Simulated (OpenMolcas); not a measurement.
## Multiconfigurational calculation for Mn⁴⁺

- system: Mn⁴⁺, among 6 point charges of −1.5 e at 2.11 Å, trigonal prism (D3h), axial distortion 0.96, whose field is part of the energies.
- method: state-averaged CASSCF, active space 3 electrons in the shell 3d, basis ANO-RCC-VDZP, DKH2 scalar Hamiltonian, spin-orbit coupling by RASSI with atomic mean-field integrals (OpenMolcas)

## Summary

```tsv
quantity	value
outcome	converged
energy of the lowest spin-free term	−1162.59008 hartree
energy of the lowest spin-orbit level	−1162.59193 hartree
largest spread among components of a term	0.2 cm⁻¹
hardware	1 thread of Arm Neoverse V2, 24 GiB of memory available, shared host
wall time	8.7 s
```

## Notes

Without dynamic correlation the splittings between terms come out too large, often by 20 to 50 %. Caveats: point charges lack covalency, field too small at true ligand charges.

## Input
```
&GATEWAY
Coord
1

Mn 0.0 0.0 0.0
Basis=ANO-RCC-VDZP
Group=NoSym
NoMove
AngMom=0.0 0.0 0.0
AMFI
XField
6 Angstrom 0
1.546568 0.000000 1.435350 -1.500000
-0.773284 1.339367 1.435350 -1.500000
-0.773284 -1.339367 1.435350 -1.500000
1.546568 0.000000 -1.435350 -1.500000
-0.773284 1.339367 -1.435350 -1.500000
-0.773284 -1.339367 -1.435350 -1.500000
&SEWARD
&RASSCF
FileOrb=start.orb
Symmetry=1
Spin=4
nActEl=3 0 0
Inactive=9
Ras2=5
CIRoot=10 10 1
SDav=10
CIMx=300
Iter=120 100
PrWF=0.3
OrbListing=Nothing
MaxOrb=0
>>> COPY $Project.JobIph JOB001
&RASSCF
FileOrb=start.orb
Symmetry=1
Spin=2
nActEl=3 0 0
Inactive=9
Ras2=5
CIRoot=40 40 1
SDav=40
CIMx=300
Iter=120 100
PrWF=0.3
OrbListing=Nothing
MaxOrb=0
>>> COPY $Project.JobIph JOB002
&RASSI
NrOfJobIphs=2 10 40
1 2 3 4 5 6 7 8 9 10
1 2 3 4 5 6 7 8 9 10 11 12 13 14 15 16 17 18 19 20 21 22 23 24 25 26 27
28 29 30 31 32 33 34 35 36 37 38 39 40
IphNames
JOB001
JOB002
EJob
SpinOrbit
DIPRint=1.0
SOCoupling=1000.0
Subsets=2
Property=9
'ANGMOM' 1 'ANGMOM' 2 'ANGMOM' 3 'MLTPL  1' 1 'MLTPL  1' 2 'MLTPL  1' 3
'AMFI' 1 'AMFI' 2 'AMFI' 3
SOProperty=3
'ANGMOM' 1 'ANGMOM' 2 'ANGMOM' 3
```

The file start.orb holds starting orbitals from an earlier step. A driver script formed the levels outside the program, from RASSI's spin-orbit matrix and the active-space energies, averaged over the components of each term or state.

Run as:
```bash
OMP_NUM_THREADS=1 MOLCAS_MEM=1689 MOLCAS_PROJECT=a pymolcas a.inp > a.log  # once for each step of the input, in one work folder
```

## Output (extracts)
```
--- SEWARD ---
Basis set label: MN.ANO-RCC...5S4P2D1F.

      Electronic valence basis set:
      ------------------
      Associated Effective Charge  25.000000 au
      Associated Actual Charge     25.000000 au
      Nuclear Model: Point charge

      Shell  nPrim  nBasis  Cartesian Spherical Contaminant
         s      21       5        X
         p      15       4        X
         d      10       2                 X
         f       6       1                 X
                  Relativistic Douglas-Kroll-Hess integrals:
                    - DKH order of Hamiltonian: 2
                    - DKH order of Properties : 0
                  Atomic mean-field integrals
--- RASSCF ---
Wave function specifications:
      -----------------------------

      Number of closed shell electrons          18
      Number of electrons in active shells       3
      Max number of holes in RAS1 space          0
      Max nr of electrons in RAS3 space          0
      Number of inactive orbitals                9
      Number of active orbitals                  5
      Number of secondary orbitals              20
      Spin quantum number                      1.5
      State symmetry                             1
Orbital specifications:
      -----------------------

      Symmetry species                           1
                                                 a
      Frozen orbitals                            0
      Inactive orbitals                          9
      Active orbitals                            5
      RAS1 orbitals                              0
      RAS2 orbitals                              5
      RAS3 orbitals                              0
      Secondary orbitals                        20
      Deleted orbitals                           0
      Number of basis functions                 34
      Number of CSFs                            10
      Number of root(s) required                10
      Iter CI   SX   CI       RASSCF       Energy    max ROT     max BLB   max BLB  Level Ln srch  Step   QN
          iter iter root      energy       change     param      element    value   shift minimum  type update
 Nr of preliminary CI iterations:   1
      Total energies have been shifted. Add                -1000.00 au
        1   1    7    0  -162.14371836    0.00E+00   2.35E-01*   9  22 1 -6.03E-01*  0.00   0.00    SX    NO
        2   1    7    0  -162.53981791   -3.96E-01* -3.91E-02    8  21 1  2.09E-01*  0.00   0.00    SX    NO
        3   1    6    0  -162.55281138   -1.30E-02* -2.57E-02    9  22 1 -4.30E-02*  0.00   0.00    SX    NO
        4   1    6    0  -162.55462163   -1.81E-03*  1.09E-02    8  21 1  2.24E-02*  0.00   0.00    SX    NO
        5   1    6    0  -162.55496413   -3.43E-04* -3.40E-03    9  22 1 -9.72E-03*  0.00   0.68    QN   YES
        6   1    4    0  -162.55505847   -9.43E-05* -3.36E-04    9  22 1 -2.11E-04*  0.00   1.02    QN   YES
        7   1    4    0  -162.55505856   -9.35E-08*  1.48E-04   12  15 1 -1.02E-04*  0.00   0.69    QN   YES
        8   1    3    0  -162.55505859   -2.91E-08* -6.90E-06    8  21 1  5.74E-06   0.00   0.98    QN   YES
        9   1    3    0  -162.55505859   -9.96E-11   2.78E-06   10  18 1 -1.89E-06   0.00   0.78    QN   YES
      Convergence after  9 iterations
       10   1    3    0  -162.55505859   -1.32E-11   2.78E-06    8  10 1 -5.02E-07   0.00   0.78    QN   YES
      Natural orbitals and occupation numbers for root  1
      sym 1:   0.121727   0.878273   1.000000   0.121727   0.878273
      Natural orbitals and occupation numbers for root  2
      sym 1:   0.738220   0.261780   0.261780   0.738220   1.000000
      Natural orbitals and occupation numbers for root  3
      sym 1:   0.738220   1.000000   0.738220   0.261780   0.261780
::    RASSCF root number  1 Total energy:  -1162.59007781
::    RASSCF root number  2 Total energy:  -1162.58596904
::    RASSCF root number  3 Total energy:  -1162.58596903
::    RASSCF root number  4 Total energy:  -1162.57976967
::    RASSCF root number  5 Total energy:  -1162.57976595
::    RASSCF root number  6 Total energy:  -1162.57886447
::    RASSCF root number  7 Total energy:  -1162.57886447
::    RASSCF root number  8 Total energy:  -1162.49639312
::    RASSCF root number  9 Total energy:  -1162.49639312
::    RASSCF root number 10 Total energy:  -1162.47851922
--- RASSCF ---
Wave function specifications:
      -----------------------------

      Number of closed shell electrons          18
      Number of electrons in active shells       3
      Max number of holes in RAS1 space          0
      Max nr of electrons in RAS3 space          0
      Number of inactive orbitals                9
      Number of active orbitals                  5
      Number of secondary orbitals              20
      Spin quantum number                      0.5
      State symmetry                             1
Orbital specifications:
      -----------------------

      Symmetry species                           1
                                                 a
      Frozen orbitals                            0
      Inactive orbitals                          9
      Active orbitals                            5
      RAS1 orbitals                              0
      RAS2 orbitals                              5
      RAS3 orbitals                              0
      Secondary orbitals                        20
      Deleted orbitals                           0
      Number of basis functions                 34
      Number of CSFs                            40
      Number of root(s) required                40
      Iter CI   SX   CI       RASSCF       Energy    max ROT     max BLB   max BLB  Level Ln srch  Step   QN
          iter iter root      energy       change     param      element    value   shift minimum  type update
 Nr of preliminary CI iterations:   1
      Total energies have been shifted. Add                -1000.00 au
        1   1    6    0  -162.42172050    0.00E+00  -1.25E-02   14  27 1 -1.01E-02*  0.00   0.00    SX    NO
        2   1    6    0  -162.42236864   -6.48E-04*  3.81E-03    9  22 1 -1.14E-02*  0.00   0.00    SX    NO
        3   1    6    0  -162.42244191   -7.33E-05* -1.80E-03    9  22 1  4.33E-03*  0.00   0.00    SX    NO
        4   1    5    0  -162.42245587   -1.40E-05*  7.92E-04    9  22 1 -1.96E-03*  0.00   0.00    SX    NO
        5   1    5    0  -162.42245864   -2.77E-06*  2.42E-04    9  22 1  8.64E-04*  0.00   0.69    QN   YES
        6   1    3    0  -162.42245933   -6.90E-07*  1.22E-05   12  16 1 -5.69E-06   0.00   1.00    QN   YES
        7   1    3    0  -162.42245933   -1.25E-10  -3.98E-06   12  16 1  2.83E-06   0.00   0.68    QN   YES
      Convergence after  7 iterations
        8   1    3    0  -162.42245933   -3.39E-11  -3.98E-06    8  14 1 -7.90E-08   0.00   0.68    QN   YES
      Natural orbitals and occupation numbers for root  1
      sym 1:   0.836265   0.672531   0.327551   0.327387   0.836265
      Natural orbitals and occupation numbers for root  2
      sym 1:   0.836265   0.672531   0.327387   0.327551   0.836265
      Natural orbitals and occupation numbers for root  3
      sym 1:   0.699199   0.601602   0.500000   0.500000   0.699199
::    RASSCF root number  1 Total energy:  -1162.49494403
::    RASSCF root number  2 Total energy:  -1162.49494403
::    RASSCF root number  3 Total energy:  -1162.49203861
::    RASSCF root number  4 Total energy:  -1162.49202757
::    RASSCF root number  5 Total energy:  -1162.48947576
::    RASSCF root number  6 Total energy:  -1162.48947576
::    RASSCF root number  7 Total energy:  -1162.48760175
::    RASSCF root number  8 Total energy:  -1162.48753461
::    RASSCF root number  9 Total energy:  -1162.48753461
::    RASSCF root number 10 Total energy:  -1162.47101114
::    RASSCF root number 11 Total energy:  -1162.47101114
::    RASSCF root number 12 Total energy:  -1162.46528941
::    RASSCF root number 13 Total energy:  -1162.46293779
::    RASSCF root number 14 Total energy:  -1162.46293779
::    RASSCF root number 15 Total energy:  -1162.46182849
::    RASSCF root number 16 Total energy:  -1162.46182849
::    RASSCF root number 17 Total energy:  -1162.45919054
::    RASSCF root number 18 Total energy:  -1162.45918982
::    RASSCF root number 19 Total energy:  -1162.45546073
::    RASSCF root number 20 Total energy:  -1162.45546073
::    RASSCF root number 21 Total energy:  -1162.45309994
::    RASSCF root number 22 Total energy:  -1162.45288931
::    RASSCF root number 23 Total energy:  -1162.45288931
::    RASSCF root number 24 Total energy:  -1162.45040588
::    RASSCF root number 25 Total energy:  -1162.44621954
::    RASSCF root number 26 Total energy:  -1162.44621954
::    RASSCF root number 27 Total energy:  -1162.44432646
::    RASSCF root number 28 Total energy:  -1162.44432646
::    RASSCF root number 29 Total energy:  -1162.37349990
::    RASSCF root number 30 Total energy:  -1162.37349141
--- RASSI ---
SPIN-FREE ENERGIES:
  (Shifted by EMIN (a.u.) =      -1162.5900778078)

 SF State       Relative EMIN(au)   Rel lowest level(eV)    D:o, cm**(-1)      L_eff

     1             0.0000000000        0.0000000000              0.0000         3.0
     2             0.0041087721        0.1118053849            901.7712         3.0
     3             0.0041087730        0.1118054090            901.7714         3.0
     4             0.0103081420        0.2804988333           2262.3757         3.0
     5             0.0103118613        0.2806000404           2263.1920         3.0
     6             0.0112133389        0.3051304951           2461.0434         3.0
     7             0.0112133389        0.3051304951           2461.0434         3.0
     8             0.0936846886        2.5492902464          20561.4125         1.0
     9             0.0936846907        2.5492903038          20561.4130         1.0
    11             0.0951337780        2.5887219794          20879.4509         4.1
    12             0.0951337780        2.5887219794          20879.4509         4.1
    13             0.0980391953        2.6677824104          21517.1162         4.0
    14             0.0980502404        2.6680829639          21519.5404         4.0
    15             0.1006020479        2.7375211814          22079.5974         4.0
    16             0.1006020479        2.7375211814          22079.5974         4.0
    17             0.1024760533        2.7885154663          22490.8940         3.9
    18             0.1025431942        2.7903424653          22505.6298         4.0
    19             0.1025431949        2.7903424829          22505.6299         4.0
    10             0.1115585854        3.0356637553          24484.2794         1.0
    20             0.1190666711        3.2399691770          26132.1138         5.0
    21             0.1190666711        3.2399691770          26132.1138         5.0
    22             0.1247884019        3.3956654029          27387.8885         1.5
    23             0.1271400219        3.4596562422          27904.0094         4.9
    24             0.1271400219        3.4596562422          27904.0094         4.9
    25             0.1282493191        3.4898417565          28147.4720         1.4
    26             0.1282493200        3.4898417816          28147.4722         1.4
    27             0.1308872639        3.5616238924          28726.4340         5.0
    28             0.1308879902        3.5616436558          28726.5934         5.0
    29             0.1346170751        3.6631172253          29545.0329         4.9
    30             0.1346170751        3.6631172253          29545.0329         4.9
    31             0.1369778638        3.7273575579          30063.1662         2.1
    32             0.1371884965        3.7330891656          30109.3947         4.7
    33             0.1371884983        3.7330892148          30109.3951         4.7
    34             0.1396719325        3.8006669037          30654.4459         4.8
    35             0.1438582653        3.9145828207          31573.2397         2.3
    36             0.1438582665        3.9145828539          31573.2400         2.3
    37             0.1457513440        3.9660961169          31988.7225         2.1
    38             0.1457513440        3.9660961169          31988.7225         2.1
    39             0.2165779035        5.8933849853          47533.3555         3.0
    40             0.2165863985        5.8936161462          47535.2200         3.0
Eigenvalues of complex Hamiltonian:
   -----------------------------------
  (Shifted by EMIN (a.u.) =      -1162.5900778078)

 SO State       Relative EMIN(au)   Rel lowest level(eV)    D:o, cm**(-1)     J-value

     1            -0.0018486924        0.0000000000              0.0000         2.1
     2            -0.0018486924        0.0000000000              0.0000         2.1
     3            -0.0008387329        0.0274823971            221.6605         2.5
     4            -0.0008387329        0.0274823971            221.6605         2.5
     5             0.0031404431        0.1357612931           1094.9887         3.0
     6             0.0031404431        0.1357612931           1094.9887         3.0
     7             0.0044008818        0.1700595774           1371.6230         3.2
     8             0.0044008818        0.1700595774           1371.6230         3.2
     9             0.0045515557        0.1741596223           1404.6921         2.6
    10             0.0045515557        0.1741596223           1404.6921         2.6
    11             0.0048065098        0.1810972771           1460.6480         4.0
    12             0.0048065098        0.1810972771           1460.6480         4.0
    13             0.0069435745        0.2392497718           1929.6795         1.7
    14             0.0069435745        0.2392497718           1929.6795         1.7
    15             0.0086483776        0.2856398258           2303.8406         1.8
    16             0.0086483776        0.2856398258           2303.8406         1.8
    17             0.0097851025        0.3165716858           2553.3228         3.2
    18             0.0097851025        0.3165716858           2553.3228         3.2
    19             0.0105101142        0.3363002613           2712.4445         1.5
    20             0.0105101142        0.3363002613           2712.4445         1.5
    21             0.0115675343        0.3650741265           2944.5214         3.6
    22             0.0115675343        0.3650741265           2944.5214         3.6
    23             0.0128796329        0.4007781497           3232.4938         3.6
    24             0.0128796329        0.4007781497           3232.4938         3.6
    25             0.0131234878        0.4074137797           3286.0137         1.7
    26             0.0131234878        0.4074137797           3286.0137         1.7
    27             0.0137836969        0.4253789837           3430.9129         3.0
    28             0.0137836969        0.4253789837           3430.9129         3.0
    29             0.0923738163        2.5639250780          20679.4504         1.2
    30             0.0923738163        2.5639250780          20679.4504         1.2
    31             0.0930341057        2.5818924667          20824.3671         1.6
    32             0.0930341057        2.5818924667          20824.3671         1.6
    33             0.0937409274        2.6011260650          20979.4966         1.6
    34             0.0937409274        2.6011260650          20979.4966         1.6
    35             0.0939779755        2.6075764734          21031.5226         1.6
    36             0.0939779755        2.6075764734          21031.5226         1.6
    37             0.0945830466        2.6240412957          21164.3204         1.2
    38             0.0945830466        2.6240412957          21164.3204         1.2
    39             0.0954323243        2.6471513187          21350.7153         1.8
    40             0.0954323243        2.6471513187          21350.7153         1.8
    41             0.0970432641        2.6909872252          21704.2757         2.7
Weights of the five most important spin-orbit-free states for each spin-orbit state.

 SO State  Total energy (au)           Spin-free states, spin, and weights
 -------------------------------------------------------------------------------------------------------
    1        -0.001849       1 1.5  0.7396    2 1.5  0.1278    3 1.5  0.1278    6 1.5  0.0020    7 1.5  0.0020
    2        -0.001849       1 1.5  0.7396    2 1.5  0.1278    3 1.5  0.1278    6 1.5  0.0020    7 1.5  0.0020
    3        -0.000839       1 1.5  0.8542    2 1.5  0.0700    3 1.5  0.0700    6 1.5  0.0026    7 1.5  0.0026
    4        -0.000839       1 1.5  0.8542    2 1.5  0.0700    3 1.5  0.0700    6 1.5  0.0026    7 1.5  0.0026
    5         0.003140       2 1.5  0.4819    3 1.5  0.4819    6 1.5  0.0178    7 1.5  0.0178    1 1.5  0.0002
    6         0.003140       2 1.5  0.4819    3 1.5  0.4819    6 1.5  0.0178    7 1.5  0.0178    1 1.5  0.0002
    7         0.004401       2 1.5  0.3637    3 1.5  0.3637    1 1.5  0.1391    6 1.5  0.0528    7 1.5  0.0528
    8         0.004401       2 1.5  0.3637    3 1.5  0.3637    1 1.5  0.1391    6 1.5  0.0528    7 1.5  0.0528
    9         0.004552       2 1.5  0.4636    3 1.5  0.4636    7 1.5  0.0322    6 1.5  0.0322    4 1.5  0.0040
   10         0.004552       2 1.5  0.4636    3 1.5  0.4636    7 1.5  0.0322    6 1.5  0.0322    4 1.5  0.0040
   11         0.004807       3 1.5  0.3420    2 1.5  0.3420    1 1.5  0.2543    6 1.5  0.0304    7 1.5  0.0304
   12         0.004807       3 1.5  0.3420    2 1.5  0.3420    1 1.5  0.2543    6 1.5  0.0304    7 1.5  0.0304
```

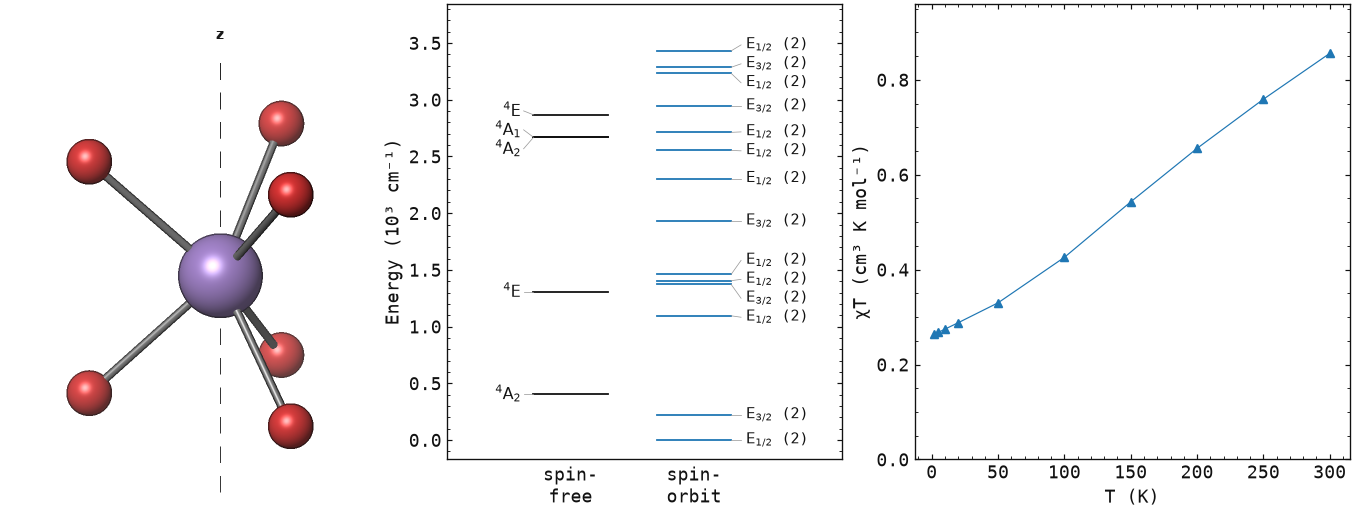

**Figure 1.** Mn⁴⁺ (3d³) among 6 point charges of −1.5 e at 2.11 Å, arranged as: trigonal prism (D3h), axial distortion 0.96, with its levels and susceptibility. Labels give the representation in O, Td, D4 or D3 as the site allows (double group for half-integer spin) where it could be assigned and, in brackets, the degeneracy; spin-free states, where drawn, share the zero of the spin-orbit levels. Powder susceptibility by Van Vleck's formula. The ground level is E₁/₂, a Kramers doublet, 100 % from states of spin multiplicity 4. Its principal g values are 1.51, 1.51 and 1.95. The next level lies at 222 cm⁻¹ (E₃/₂). The lowest spin-free state is ⁴A₂, from the free-ion F term; of the same spin there follow at 902 cm⁻¹ (⁴E), 2,260 cm⁻¹ (⁴A₂) and 2,260 cm⁻¹ (⁴A₁) above it. χT is 0.264 cm³ K mol⁻¹ at 2 K and 0.856 at 300 K, an effective moment of 2.62 μB.
